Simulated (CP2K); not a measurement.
**BeTe: density, localisation and related maps**

The calculation's input:

```
&GLOBAL
  PROJECT bete_potential
  RUN_TYPE ENERGY_FORCE
  PRINT_LEVEL LOW
&END GLOBAL
&FORCE_EVAL
  METHOD QS
  STRESS_TENSOR ANALYTICAL
  &DFT
    BASIS_SET_FILE_NAME BASIS_MOLOPT_UZH
    POTENTIAL_FILE_NAME POTENTIAL_UZH
    &MGRID
      CUTOFF 850
      REL_CUTOFF 60
      NGRIDS 5
    &END MGRID
    &QS
      METHOD GPW
      EPS_DEFAULT 1.0E-10
    &END QS
    &KPOINTS
      SCHEME MONKHORST-PACK 5 5 5
      GAMMA_CENTERED T
      SYMMETRY T
      SYMMETRY_BACKEND SPGLIB
    &END KPOINTS
    &SCF
      SCF_GUESS ATOMIC
      EPS_SCF 1.0E-6
      MAX_SCF 100
      ADDED_MOS 22
      CHOLESKY OFF
      EPS_EIGVAL 1.0E-7
      &DIAGONALIZATION ON
        ALGORITHM STANDARD
      &END DIAGONALIZATION
      &MIXING ON
        METHOD BROYDEN_MIXING
        ALPHA 0.4
        BETA 1.5
        NBUFFER 8
      &END MIXING
      &SMEAR ON
        METHOD GAUSSIAN
        SIGMA [eV] 0.01
      &END SMEAR
    &END SCF
    &XC
      &XC_FUNCTIONAL
        &GGA_X_RPBE
        &END GGA_X_RPBE
        &GGA_C_PBE
        &END GGA_C_PBE
      &END XC_FUNCTIONAL
      &VDW_POTENTIAL
        POTENTIAL_TYPE PAIR_POTENTIAL
        &PAIR_POTENTIAL
          TYPE DFTD3(BJ)
          REFERENCE_FUNCTIONAL RPBE
          PARAMETER_FILE_NAME dftd3.dat
          R_CUTOFF 20
          D3_REFERENCE_CODE T
        &END PAIR_POTENTIAL
      &END VDW_POTENTIAL
    &END XC
    &PRINT
      &KPOINTS ON
      &END KPOINTS
      &MULLIKEN ON
      &END MULLIKEN
      &MO ON
        ENERGIES T
        OCCUPATION_NUMBERS T
        &EACH
          QS_SCF 0
        &END EACH
        ADD_LAST NUMERIC
      &END MO
      &E_DENSITY_CUBE ON
        STRIDE 2
      &END E_DENSITY_CUBE
      &V_HARTREE_CUBE ON
        STRIDE 2
      &END V_HARTREE_CUBE
      &ELF_CUBE ON
        STRIDE 2
      &END ELF_CUBE
    &END PRINT
  &END DFT
  &SUBSYS
    &CELL
      ABC 5.5400000000 5.5400000000 5.5400000000
      ALPHA_BETA_GAMMA 90.0000000000 90.0000000000 90.0000000000
      PERIODIC XYZ
    &END CELL
    &COORD
      Te  1.3850000000 1.3850000000 1.3850000000
      Te  1.3850000000 4.1550000000 4.1550000000
      Te  4.1550000000 4.1550000000 1.3850000000
      Te  4.1550000000 1.3850000000 4.1550000000
      Be  0.0000000000 0.0000000000 0.0000000000
      Be  0.0000000000 2.7700000000 2.7700000000
      Be  2.7700000000 0.0000000000 2.7700000000
      Be  2.7700000000 2.7700000000 0.0000000000
    &END COORD
    &KIND Te
      BASIS_SET TZVP-MOLOPT-PBE-GTH-q6
      POTENTIAL GTH-PBE-q6
    &END KIND
    &KIND Be
      BASIS_SET TZVP-MOLOPT-PBE-GTH-q4
      POTENTIAL GTH-PBE-q4
    &END KIND
    &PRINT
      &ATOMIC_COORDINATES ON
      &END ATOMIC_COORDINATES
      &CELL ON
      &END CELL
    &END PRINT
  &END SUBSYS
  &PRINT
    &FORCES ON
    &END FORCES
    &STRESS_TENSOR ON
    &END STRESS_TENSOR
  &END PRINT
&END FORCE_EVAL
```

Launched as:

```sh
OMP_NUM_THREADS=1 cp2k.psmp -i bete_potential.inp -o bete_potential.out
```

Below, planes, directions and counts refer to the conventional cell (a = 5.54 Å, b = 5.54 Å, c = 5.54 Å, α = 90.00°, β = 90.00°, γ = 90.00°).

Space group F-43m; computed pressure about −7 GPa in this cell.

Level of theory: CP2K 2026.2, Kohn-Sham DFT of a periodic cell, RPBE with D3(BJ), GTH-PBE with UZH-TZVP basis.

In a pseudopotential calculation such maps are meaningful between the atoms, not at the nuclei.

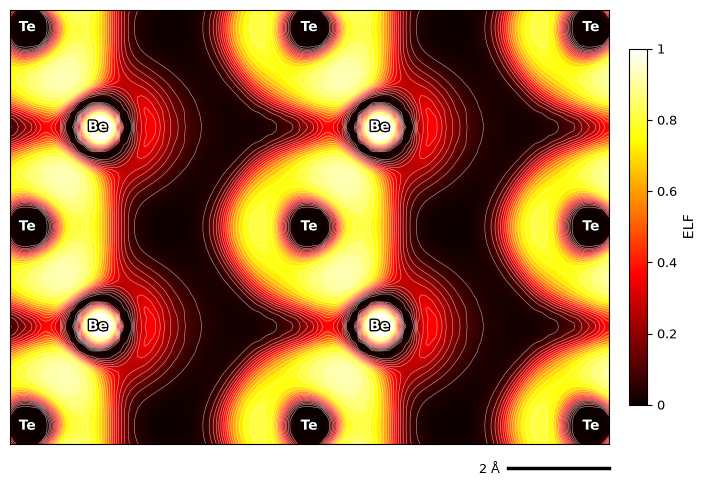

Figure 1. ELF on the (110) plane of the conventional cell.

Question: What do the fields say about this system?

Answer: The plane passes through Te and Be nuclei.
Be–Te (2.40 Å): the ELF peaks at about 0.95 between the atoms, as expected for a shared electron pair.

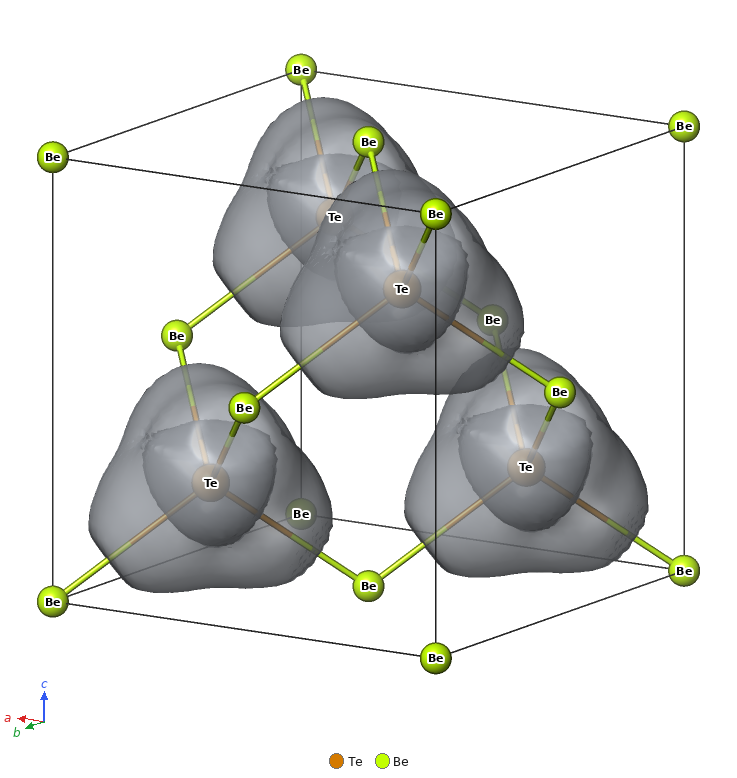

Figure 2. Isosurface of the electron localisation function at 0.75 (grey), seen at an oblique angle. Core shells and regions of very low density are left out. Sticks mark near contacts.

Question: Where are the electrons localised?

Answer: At this value the surface marks out four regions wrapped around Te (the valence shell of each), counted in one cell of 8 atoms. Regions shared between cells count once.

Question: Does the calculation make it a metal, or give it a gap?

Answer: It is gapped, with a Kohn–Sham gap of 2.6 eV on the k-point mesh (the band edges may lie off the mesh, which would make the gap smaller).

The CP2K run behind this (8 atoms in its input) needed 24 s of wall time on one thread of Arm Neoverse V2. The host was shared, so the time is rough.
